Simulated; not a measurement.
Single-point calculation, with input and output: C10H23GeN

System: C10H23GeN (GeEt3(pyrrolidide)).
Method: RHF/STO-3G.

The geometry comes from this level: PBE-D4/def2-SVP.

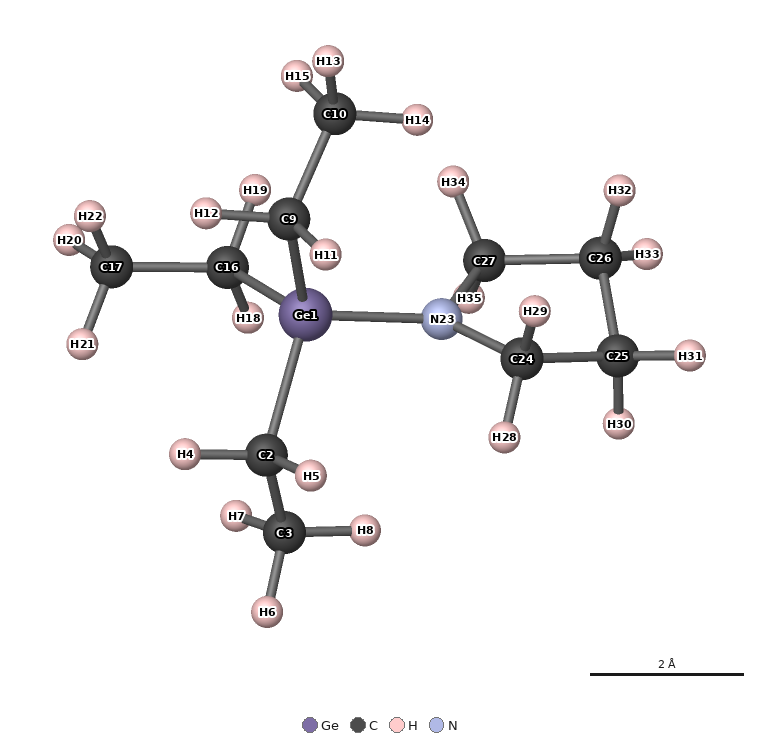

The structure (ball-and-stick view, seen at a tilt; atoms are numbered from 1 in the order of the input). Sticks mark near contacts.

**Key numbers**

| quantity | value |
| --- | --- |
| outcome | converged |
| total energy | −67839.8524 eV |
| SCF solution under orbital rotations | stable |
| HOMO | −6.46 eV |
| LUMO | 12.05 eV |
| hardware | 4 threads of Intel Xeon @ 2.90GHz, 31 GiB of memory available, shared host |
| wall time | 1.6 s (CPU time 5.7 s) |
| peak memory | 0.32 GiB |

**The input**
```yaml
crystal:
  periodic: [false, false, false]
  atoms:
    - {symbol: Ge, position_ang: [0.467223, 0.568030, 0.371572]}
    - {symbol: C, position_ang: [0.499064, 0.493937, 2.349024]}
    - {symbol: C, position_ang: [-0.906372, 0.441500, 2.954937]}
    - {symbol: H, position_ang: [1.068482, 1.372918, 2.720601]}
    - {symbol: H, position_ang: [1.092807, -0.398427, 2.642455]}
    - {symbol: H, position_ang: [-0.885786, 0.333965, 4.060084]}
    - {symbol: H, position_ang: [-1.483727, 1.362083, 2.726711]}
    - {symbol: H, position_ang: [-1.487327, -0.409615, 2.542635]}
    - {symbol: C, position_ang: [2.309697, 0.519850, -0.367815]}
    - {symbol: C, position_ang: [2.322801, 0.340150, -1.889142]}
    - {symbol: H, position_ang: [2.849689, -0.312846, 0.132507]}
    - {symbol: H, position_ang: [2.836169, 1.451501, -0.066260]}
    - {symbol: H, position_ang: [3.353125, 0.273701, -2.298682]}
    - {symbol: H, position_ang: [1.787023, -0.585387, -2.187919]}
    - {symbol: H, position_ang: [1.821147, 1.184731, -2.407383]}
    - {symbol: C, position_ang: [-0.511757, 2.158577, -0.276548]}
    - {symbol: C, position_ang: [0.094745, 3.479095, 0.209971]}
    - {symbol: H, position_ang: [-1.567170, 2.058317, 0.054824]}
    - {symbol: H, position_ang: [-0.534070, 2.120077, -1.386495]}
    - {symbol: H, position_ang: [-0.466714, 4.360423, -0.165774]}
    - {symbol: H, position_ang: [0.100143, 3.546356, 1.318350]}
    - {symbol: H, position_ang: [1.146634, 3.598046, -0.125545]}
    - {symbol: N, position_ang: [-0.489363, -0.912874, -0.215316]}
    - {symbol: C, position_ang: [-0.131259, -2.275983, 0.166592]}
    - {symbol: C, position_ang: [-1.253797, -3.129013, -0.440430]}
    - {symbol: C, position_ang: [-1.540346, -2.388046, -1.753517]}
    - {symbol: C, position_ang: [-1.414387, -0.905579, -1.352558]}
    - {symbol: H, position_ang: [-0.068454, -2.391675, 1.272684]}
    - {symbol: H, position_ang: [0.860794, -2.607542, -0.242631]}
    - {symbol: H, position_ang: [-2.147203, -3.099953, 0.219433]}
    - {symbol: H, position_ang: [-0.967983, -4.190582, -0.582148]}
    - {symbol: H, position_ang: [-0.762137, -2.645234, -2.503989]}
    - {symbol: H, position_ang: [-2.525881, -2.631877, -2.198134]}
    - {symbol: H, position_ang: [-1.051686, -0.290959, -2.210120]}
    - {symbol: H, position_ang: [-2.414145, -0.487664, -1.071980]}
basis:
  gaussian: {orbitals: STO-3G}
hamiltonian: {xc: hf}
scf: {omitted_lower_state_checks: [starts]}
output: {orbitals: {seedname: orbitals}}
```

Launch command:
```bash
dft run in.yaml --threads 4 --pin off --events-out ev --progress --plain --max-ram 6963MiB
```

**Log**
```
Functional definition: HF
  name "HF"
  cite "Fock, Z. Phys. 61, 126 (1930) doi:10.1007/BF01340294"
  parent pbe
  exchange = exact_x
  correlation = 0
these checks for a lower state are left out or cut short: starts
1307 factors; integrals over basis functions are off by at most 5.0e-5 eV
mean field evaluation 1: about -67836.5106 eV, gradient 2.6e1 eV
mean field evaluation 2: about -67837.2394 eV, gradient 2.5e1 eV
mean field evaluation 4: about -67839.8347 eV, gradient 2.2e0 eV
mean field evaluation 8: about -67839.8524 eV, gradient 2.4e-4 eV
mean field -67839.85240151 eV, -2493.0685922519 hartree, gradient 6.4e-6 eV, S^2 0.000000; 0 other end points of the search recorded, 0 dependent functions left out
reference -67839.85240151 eV, -2493.0685922519 hartree; 61, 61 occupied and 35, 35 virtual orbitals, 1307 factors
Total energy: -67839.85240151 eV, -2493.0685922519 hartree
Checks for a lower state left out: starts
```

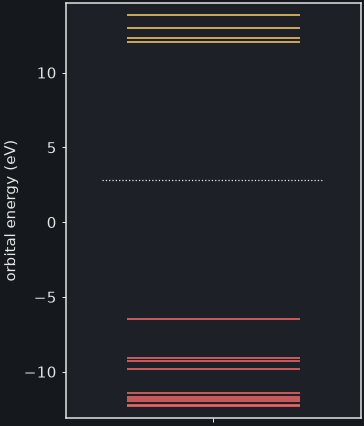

Orbital energies near the frontier; the dotted line parts filled from empty levels, and levels within 0.02 eV of each other stand side by side. Highest filled −6.46 eV, lowest empty 12.05 eV, 18.51 eV apart.
